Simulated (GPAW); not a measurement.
# Constant-energy maps of monolayer ZrNBr

A single sheet of ZrNBr, cut from the crystal (space group Pmmn), with relaxed atoms (a = 3.478 Å and b = 3.962 Å in the plane). Each panel shows, at one energy, how strongly the states near the upper side of the sheet fill the zone, whose edge is drawn. Taken from a PBEsol calculation by GPAW (a plane-wave cutoff of 500 eV and 8 × 8 × 1 k-points). Energies count from the highest filled state on the mesh of k-points.

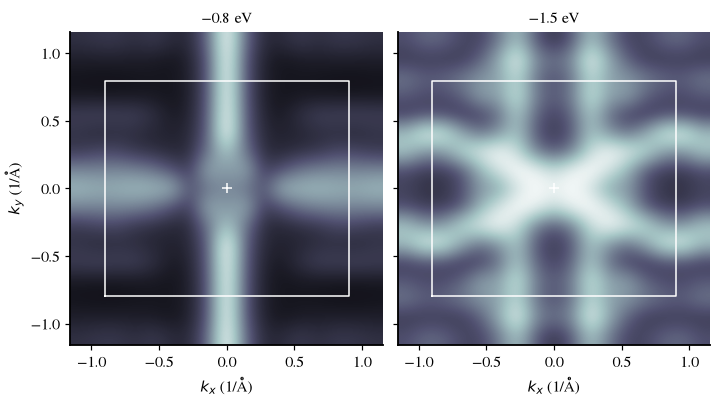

The weight is largest 0.4 1/Å from Γ for −0.8 eV and around Γ for −1.5 eV.

The maps come from a grid 0.14 1/Å apart, with levels 300 meV wide and colours smoothed between the points, so contours are blurred, and faint weight can be the tail of states at nearby energies. Bright means much weight, and each panel has its own colour scale. Whether ZrNBr takes this crystal structure at room conditions isn't tested here. Spin–orbit coupling is left out.

Wall times of the underlying runs (GPAW, SCF and bands, PBEsol, ZrBrN, 6 atoms, k-mesh 8×8×1, cutoff 500 eV): 2 runs, 3.9 to 7.3 min each, on 4 MPI ranks of Arm Neoverse V1, shared host.
